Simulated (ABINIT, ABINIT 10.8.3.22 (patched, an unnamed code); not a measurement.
# InP (F-43m): G0W0 on several meshes in ABINIT

Aim: the GW shift of InP (F-43m) against the k mesh.

Program: ABINIT 10.8.3.22 (patched build). Level of theory: PBE and many-body steps on it, plane waves. Results are calculated unless marked as measured.

The database entry behind the starting cell differs from later determinations by our own check (0.1 to 0.3 % short, probably kX units), so it need not match the best structure at ambient conditions.

## (1) Set-up

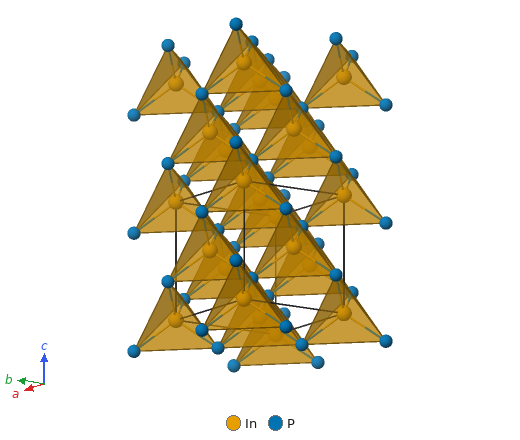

The starting structure, seen from a free direction (indium orange, phosphorus blue). 1×1×2 cells are drawn. This picture shows the conventional cell, with its axes. Some periodic images of atoms are drawn too.

The cell and positions come from the Crystallography Open Database and are kept as given unless a step says otherwise.

## (2) Empty states on the mesh, 4×4×4 mesh, 98 bands

This step: ABINIT 10.8.3.22 (patched build); DFT, PBE, plane waves, norm-conserving pseudopotentials.

The sums over transitions need many empty states on a uniform mesh; this step solves for them.

Contents of run.abi:

```
acell 3*1.0 Angstrom
rprim 
  -0.000000000000 2.930500000000 2.930500000000
  2.930500000000 -0.000000000000 2.930500000000
  2.930500000000 2.930500000000 -0.000000000000
ntypat 2
znucl 49 15
natom 2
typat 1 2
xred 
  0.000000000000 0.000000000000 0.000000000000
  0.250000000000 0.250000000000 0.250000000000
pp_dirpath "pseudos"
pseudos "In.upf, P.upf"
ecut 31
ngkpt 4 4 4
nshiftk 1
shiftk 0 0 0
kptopt 1
chksymbreak 0
iscf -2
irdden 1
istwfk *1
nband 98
nbdbuf 8
tolwfr 1e-09
nstep 60
prtvol 0
indata_prefix "in"
outdata_prefix "out"
tmpdata_prefix "tmp"
```

Started as:

```
$ abinit run.abi > log
```

Numbers of over 12 decimals in the logs are rounded to 6 here.

The log of the run:

```text
.Version 10.8.3.22 of ABINIT. v10.8.2 released Aug 2026.

 Symmetries : space group F-4 3 m (#216); Bravais cF (face-center cubic)
[... echo of the input left out ...]
== DATASET  1 ==================================================================
-   mpi_nproc: 1, omp_nthreads: -1 (-1 if OMP is not activated)

--- !DatasetInfo
iteration_state: {dtset: 1, }
dimensions: {natom: 2, nkpt: 8, mband: 98, nsppol: 1, nspinor: 1, nspden: 1, mpw: 2826, }
cutoff_energies: {ecut:  31.0, pawecutdg:  -1.0, }
[...]
2.73536    2.73536    2.74328    2.75533    2.75533    2.75533    2.81355    2.81355
   2.83581    2.83581    2.83581    2.98832    2.98898    2.98964    2.99969    3.00005
   3.00195    3.00427
 prteigrs : prtvol=0 or 1, do not print more k-points.

== END DATASET(S) ==============================================================
================================================================================

 -outvars: echo values of variables after computation  --------
            nband          98
             nkpt           8
          spgroup         216
 [... the other variables as echoed above ...]

 Calculation completed.
```

The job ended after 60 s (1 MPI rank of Arm Neoverse V1, shared host; peak memory 0.09 GiB).

This step gave:

```
gap                                                           : 0.7094 eV
k of the valence top                                          : 0, 0, 0
k of the conduction bottom                                    : 0, 0, 0
least direct gap                                              : 0.7094 eV
k points computed                                             : 8
lowest point of the top converged band, above the valence top : 68.9618 eV
```

On this mesh the gap is 0.709 eV.

The density comes from a self-consistent run that is not shown.

## (3) Screening, 4×4×4 mesh, 42 bands, screening to 114.3 eV

The RPA dielectric matrix is built and inverted for each q.

This step: RPA screening on PBE, plane waves, norm-conserving pseudopotentials.

Changes to run.abi since step 2:

```diff
@@ -20,10 +20,11 @@
 chksymbreak 0
-iscf -2
-irdden 1
 istwfk *1
-nband 98
-nbdbuf 8
-tolwfr 1e-09
-nstep 60
-prtvol 0
+occopt 1
+irdwfk 1
+optdriver 3
+nband 42
+ecuteps 4.2
+inclvkb 2
+awtr 1
+symchi 1
 indata_prefix "in"
```

Started as:

```
$ abinit run.abi > log
```

The log of the run:

```text
.Version 10.8.3.22 of ABINIT. v10.8.2 released Aug 2026.

 Symmetries : space group F-4 3 m (#216); Bravais cF (face-center cubic)
[... echo of the input left out ...]
== DATASET  1 ==================================================================
-   mpi_nproc: 1, omp_nthreads: -1 (-1 if OMP is not activated)

--- !DatasetInfo
iteration_state: {dtset: 1, }
dimensions: {natom: 2, nkpt: 8, mband: 42, nsppol: 1, nspinor: 1, nspden: 1, mpw: 2826, }
cutoff_energies: {ecut:  31.0, pawecutdg:  -1.0, }
electrons: {nelect:   1.80000000E+01, charge:   0.00000000E+00, occopt:   1.00000000E+00, tsmear:   1.00000000E-02, }

 SCREENING: Calculation of the susceptibility and dielectric matrices

 Based on a program developped by R.W. Godby, V. Olevano, G. Onida, and L. Reining.
 Incorporated in ABINIT by V. Olevano, G.-M. Rignanese, and M. Torrent.
.Using double precision arithmetic ; gwpc =  8

[... cell and pseudopotentials left out ...]
--------------------------------------------------------------------------------

 ==== K-mesh for the wavefunctions ====
 Number of points in the irreducible wedge :     8
[... list of points left out ...]
 Together with 24 symmetry operations and time-reversal symmetry
 yields    64 points in the full Brillouin Zone.

 ==== Q-mesh for the screening function ====
 Number of points in the irreducible wedge :     8
[... list of points left out ...]
 Together with 24 symmetry operations and time-reversal symmetry
 yields    64 points in the full Brillouin Zone.

 setmesh: FFT mesh size selected  =    27x   27x   27
          total number of points  =        19683

 vcoul_init : cutoff-mode = AUXILIARY_FUNCTION
 q-points for optical limit:   1
     1)      0.000010    0.000020    0.000030

- screening: taking advantage of time-reversal symmetry
- Maximum band index for partially occupied states nbvw = 9
- Remaining bands to be divided among processors   nbcw = 33
- Number of bands treated by each node ~33

 Number of electrons calculated from density =   18.0000; Expected =   18.0000
 average of density, n =  0.052993
 r_s =    1.6516
 omega_plasma =   22.2058 [eV]

 calculating chi0 at frequencies [eV] :
  1    0.000000E+00    0.000000E+00
  2    0.000000E+00    2.220578E+01

--------------------------------------------------------------------------------
  q-point number  1        q = ( 0.000000, 0.000000, 0.000000) [r.l.u.]
--------------------------------------------------------------------------------
[... chi0 elements left out ...]
 For q-point:  0.000010 0.000020 0.000030
  dielectric constant =  42.9793
  dielectric constant without local fields =  45.5240

  Average fulfillment of the sum rule on Im[epsilon] for q-point    1 :     46.16  [%]
[... wings left out ...]
  q-point number  2        q = ( 0.250000, 0.000000, 0.000000) [r.l.u.]
--------------------------------------------------------------------------------
[... chi0 elements left out ...]
  Average fulfillment of the sum rule on Im[epsilon] for q-point    2 :     67.30  [%]

 [... 6 further q-points ...]
```

Run time: 19 s. Hardware: 1 MPI rank; peak memory 0.18 GiB.

This step gave:

```yaml
eps_infinity_with_local_fields_on_this_mesh_along_the_program_s_q_direction: 42.98
the_same_without_local_fields: 45.52
plasma_frequency: 22.21 eV
plane_waves_in_the_screening_matrix: 137
```

Local fields lower ε∞ by 6 %. On a Γ-centred mesh this coarse the value itself is usually too large, while a short band sum pulls it down.

## (4) 4×4×4

The self-energy is evaluated for the states that the input lists, and the levels follow from it, in one-shot runs by the linearised quasiparticle equation.

This step: G0W0 on PBE, plane waves, norm-conserving pseudopotentials.

Changes to run.abi since step 3:

```diff
@@ -23,8 +23,15 @@
 irdwfk 1
-optdriver 3
+optdriver 4
 nband 42
+gwcalctyp 0
+ecutsigx 31
+symsigma 1
+nkptgw 1
+kptgw 
+  0.0000000000 0.0000000000 0.0000000000
+bdgw 
+  7 13
 ecuteps 4.2
-inclvkb 2
-awtr 1
-symchi 1
+irdscr 1
+ppmodel 1
 indata_prefix "in"
```

Started as:

```
$ abinit run.abi > log
```

The log of the run:

```text
.Version 10.8.3.22 of ABINIT. v10.8.2 released Aug 2026.

 Symmetries : space group F-4 3 m (#216); Bravais cF (face-center cubic)
[... echo of the input left out ...]
== DATASET  1 ==================================================================
-   mpi_nproc: 1, omp_nthreads: -1 (-1 if OMP is not activated)

--- !DatasetInfo
iteration_state: {dtset: 1, }
dimensions: {natom: 2, nkpt: 8, mband: 42, nsppol: 1, nspinor: 1, nspden: 1, mpw: 2826, }
cutoff_energies: {ecut:  31.0, pawecutdg:  -1.0, }
electrons: {nelect:   1.80000000E+01, charge:   0.00000000E+00, occopt:   1.00000000E+00, tsmear:   1.00000000E-02, }

 SIGMA: Calculation of the GW corrections

 Based on a program developped by R.W. Godby, V. Olevano, G. Onida, and L. Reining.
 Incorporated in ABINIT by V. Olevano, G.-M. Rignanese, and M. Torrent.
.Using double precision arithmetic ; gwpc =  8

[... cell and pseudopotentials left out ...]
--------------------------------------------------------------------------------

 ==== K-mesh for the wavefunctions ====
 Number of points in the irreducible wedge :     8
[... list of points left out ...]
 Together with 24 symmetry operations and time-reversal symmetry
 yields    64 points in the full Brillouin Zone.

 ==== Q-mesh for screening function ====
 Number of points in the irreducible wedge :     8
[... list of points left out ...]
 Together with 24 symmetry operations and time-reversal symmetry
 yields    64 points in the full Brillouin Zone.

 vcoul_init : cutoff-mode = AUXILIARY_FUNCTION
 q-points for optical limit:   1
     1)      0.000010    0.000020    0.000030
 setmesh: FFT mesh size selected  =    40x   40x   40
          total number of points  =        64000

 Number of electrons calculated from density =   18.0000; Expected =   18.0000
 average of density, n =  0.052993
 r_s =    1.6516
 omega_plasma =   22.2058 [eV]

 === KS Band Gaps ===
  >>>> For spin  1
   Minimum direct gap =   0.7094 [eV], located at k-point      :   0.0000  0.0000  0.0000
   Fundamental gap    =   0.7094 [eV], Top of valence bands at :   0.0000  0.0000  0.0000
                                       Bottom of conduction at :   0.0000  0.0000  0.0000
 SIGMA fundamental parameters:
 PLASMON POLE MODEL  1
 number of plane-waves for SigmaX                 2741
 number of plane-waves for SigmaC and W            137
 number of plane-waves for wavefunctions          2741
 number of bands                                    42
 number of independent spin polarizations            1
 number of spinorial components                      1
 number of k-points in IBZ                           8
 number of q-points in IBZ                           8
 number of symmetry operations                      24
 number of k-points in BZ                           64
 number of q-points in BZ                           64
 number of frequencies for dSigma/dE                 9
 frequency step for dSigma/dE [eV]                0.25
 number of omega for Sigma on real axis              0
 max omega for Sigma on real axis  [eV]           0.00
 zcut for avoiding poles [eV]                     0.10

 EPSILON^-1 parameters (SCR file):
 dimension of the eps^-1 matrix on file            137
 dimension of the eps^-1 matrix used               137
 number of plane-waves for wavefunctions          2741
 number of bands                                    42
 number of q-points in IBZ                           8
 number of frequencies                               2
 number of real frequencies                          1
 number of imag frequencies                          1

 matrix elements of self-energy operator (all in [eV])

 Perturbative Calculation

--- !SelfEnergy_ee
iteration_state: {dtset: 1, }
kpoint     : [   0.000,    0.000,    0.000, ]
spin       : 1
KS_gap     :    0.709
QP_gap     :    1.021
Delta_QP_KS:    0.312
data: !SigmaeeData |
     Band     E0 <VxcDFT>   SigX SigC(E0)      Z dSigC/dE  Sig(E)    E-E0       E
        7   4.474 -12.528 -14.199   1.736   0.773  -0.293 -12.478   0.050   4.524
        8   4.474 -12.528 -14.199   1.736   0.773  -0.293 -12.478   0.050   4.524
        9   4.474 -12.528 -14.199   1.736   0.773  -0.293 -12.478   0.050   4.524
       10   5.183 -11.291  -7.493  -3.337   0.787  -0.271 -10.929   0.362   5.545
       11   8.562 -10.216  -6.368  -3.571   0.792  -0.263  -9.996   0.219   8.781
       12   8.562 -10.216  -6.368  -3.571   0.792  -0.263  -9.996   0.219   8.781
       13   8.562 -10.216  -6.368  -3.571   0.792  -0.263  -9.996   0.219   8.781

== END DATASET(S) ==============================================================
================================================================================

 -outvars: echo values of variables after computation  --------
           etotal      0.0000000000E+00
            nband          42
             nkpt           8
          spgroup         216
 [... the other variables as echoed above ...]

 Calculation completed.
```

The job ended after 5.2 s (1 MPI rank; peak memory 0.19 GiB).

This step gave:

| Item | Value |
| --- | --- |
| G0W0 gap on the points computed | 1.021 eV |
| starting gap on the mesh | 0.7094 eV |
| k of the valence top | 0, 0, 0 |
| k of the conduction bottom | 0, 0, 0 |
| Z at the valence top | 0.773 |
| Z at the conduction bottom | 0.787 |
| least direct G0W0 gap on the computed points | 1.021 eV |

The gap on the mesh goes from 0.71 eV to 1.02 eV, a correction of +0.31 eV.

## (5) Empty states on the mesh, 2×2×2 mesh, 46 bands

This step: DFT, PBE, plane waves, norm-conserving pseudopotentials.

Changes to run.abi since step 4:

```diff
@@ -15,3 +15,3 @@
 ecut 31
-ngkpt 4 4 4
+ngkpt 2 2 2
 nshiftk 1
@@ -20,18 +20,10 @@
 chksymbreak 0
+iscf -2
+irdden 1
 istwfk *1
-occopt 1
-irdwfk 1
-optdriver 4
-nband 42
-gwcalctyp 0
-ecutsigx 31
-symsigma 1
-nkptgw 1
-kptgw 
-  0.0000000000 0.0000000000 0.0000000000
-bdgw 
-  7 13
-ecuteps 4.2
-irdscr 1
-ppmodel 1
+nband 46
+nbdbuf 4
+tolwfr 1e-09
+nstep 60
+prtvol 0
 indata_prefix "in"
```

Started as:

```
$ abinit run.abi > log
```

The log of the run:

```text
.Version 10.8.3.22 of ABINIT. v10.8.2 released Aug 2026.

 Symmetries : space group F-4 3 m (#216); Bravais cF (face-center cubic)
[... echo of the input left out ...]
== DATASET  1 ==================================================================
-   mpi_nproc: 1, omp_nthreads: -1 (-1 if OMP is not activated)

--- !DatasetInfo
iteration_state: {dtset: 1, }
dimensions: {natom: 2, nkpt: 3, mband: 46, nsppol: 1, nspinor: 1, nspden: 1, mpw: 2788, }
cutoff_energies: {ecut:  31.0, pawecutdg:  -1.0, }
[...]
1.05086    1.05086    1.07230    1.07230    1.07263    1.07263    1.07263    1.20216
   1.38624    1.40841    1.40841    1.44822    1.44822    1.44822    1.46961    1.54363
   1.54363    1.54363    1.57717    1.57718    1.57718    1.59858
 prteigrs : prtvol=0 or 1, do not print more k-points.

== END DATASET(S) ==============================================================
================================================================================

 -outvars: echo values of variables after computation  --------
            nband          46
             nkpt           3
          spgroup         216
 [... the other variables as echoed above ...]

 Calculation completed.
```

It took 13 s on 1 MPI rank; peak memory 0.06 GiB.

This step gave:

```
gap                                                           : 0.7094 eV
k of the valence top                                          : 0, 0, 0
k of the conduction bottom                                    : 0, 0, 0
least direct gap                                              : 0.7094 eV
k points computed                                             : 3
lowest point of the top converged band, above the valence top : 36.54 eV
```

On this mesh the gap is 0.709 eV.

## (6) Screening, 2×2×2 mesh, 42 bands, screening to 114.3 eV

This step: RPA screening on PBE, plane waves, norm-conserving pseudopotentials.

Changes to run.abi since step 5:

```diff
@@ -20,10 +20,11 @@
 chksymbreak 0
-iscf -2
-irdden 1
 istwfk *1
-nband 46
-nbdbuf 4
-tolwfr 1e-09
-nstep 60
-prtvol 0
+occopt 1
+irdwfk 1
+optdriver 3
+nband 42
+ecuteps 4.2
+inclvkb 2
+awtr 1
+symchi 1
 indata_prefix "in"
```

Started as:

```
$ abinit run.abi > log
```

The log of the run:

```text
.Version 10.8.3.22 of ABINIT. v10.8.2 released Aug 2026.

 Symmetries : space group F-4 3 m (#216); Bravais cF (face-center cubic)
[... echo of the input left out ...]
== DATASET  1 ==================================================================
-   mpi_nproc: 1, omp_nthreads: -1 (-1 if OMP is not activated)

--- !DatasetInfo
iteration_state: {dtset: 1, }
dimensions: {natom: 2, nkpt: 3, mband: 42, nsppol: 1, nspinor: 1, nspden: 1, mpw: 2788, }
cutoff_energies: {ecut:  31.0, pawecutdg:  -1.0, }
electrons: {nelect:   1.80000000E+01, charge:   0.00000000E+00, occopt:   1.00000000E+00, tsmear:   1.00000000E-02, }

 SCREENING: Calculation of the susceptibility and dielectric matrices

 Based on a program developped by R.W. Godby, V. Olevano, G. Onida, and L. Reining.
 Incorporated in ABINIT by V. Olevano, G.-M. Rignanese, and M. Torrent.
.Using double precision arithmetic ; gwpc =  8

[... cell and pseudopotentials left out ...]
--------------------------------------------------------------------------------

 ==== K-mesh for the wavefunctions ====
 Number of points in the irreducible wedge :     3
[... list of points left out ...]
 Together with 24 symmetry operations and time-reversal symmetry
 yields     8 points in the full Brillouin Zone.

 ==== Q-mesh for the screening function ====
 Number of points in the irreducible wedge :     3
[... list of points left out ...]
 Together with 24 symmetry operations and time-reversal symmetry
 yields     8 points in the full Brillouin Zone.

 setmesh: FFT mesh size selected  =    27x   27x   27
          total number of points  =        19683

 vcoul_init : cutoff-mode = AUXILIARY_FUNCTION
 q-points for optical limit:   1
     1)      0.000010    0.000020    0.000030

- screening: taking advantage of time-reversal symmetry
- Maximum band index for partially occupied states nbvw = 9
- Remaining bands to be divided among processors   nbcw = 33
- Number of bands treated by each node ~33

 Number of electrons calculated from density =   18.0000; Expected =   18.0000
 average of density, n =  0.052993
 r_s =    1.6516
 omega_plasma =   22.2058 [eV]

 calculating chi0 at frequencies [eV] :
  1    0.000000E+00    0.000000E+00
  2    0.000000E+00    2.220578E+01

--------------------------------------------------------------------------------
  q-point number  1        q = ( 0.000000, 0.000000, 0.000000) [r.l.u.]
--------------------------------------------------------------------------------
[... chi0 elements left out ...]
 For q-point:  0.000010 0.000020 0.000030
  dielectric constant = 207.3972
  dielectric constant without local fields = 266.4676

  Average fulfillment of the sum rule on Im[epsilon] for q-point    1 :     45.26  [%]
[... wings left out ...]
  q-point number  2        q = ( 0.500000, 0.000000, 0.000000) [r.l.u.]
--------------------------------------------------------------------------------
[... chi0 elements left out ...]
  Average fulfillment of the sum rule on Im[epsilon] for q-point    2 :     58.07  [%]

 [... 1 further q-points ...]
```

Run time: 3.8 s. Hardware: 1 MPI rank; peak memory 0.1 GiB.

Numbers from this step:

```yaml
eps_infinity_with_local_fields_on_this_mesh_along_the_program_s_q_direction: 207.4
the_same_without_local_fields: 266.5
plasma_frequency: 22.21 eV
plane_waves_in_the_screening_matrix: 137
```

[end of part 1 of 2]

[Paths, hosts, dates, memory and timing lines, banners, echoed tables and standing remarks are left out of the program output.]

[Logs are printed without paths, hosts, clocks, repeated set-up lines and the standing remarks that a program may print on its own settings, such as how far it seeks lower states.]

[Runs of the session that timed out or met a known fault of the program may be left out.]

[Hosts, paths, dates, database ids (printed as entryN), source tags and the programs' standing remarks are cut or masked in the printed files.]

[G0W0 gaps are taken among the corrected bands and points alone; a level outside them can change the order at an edge.]

[Where the unnamed code stands beside ABINIT at settings called matched, ABINIT's density can come from a denser mesh and the files from another edition; pairs whose starting gaps differed by over 0.03 eV were left out, so agreement reads better than it is.]
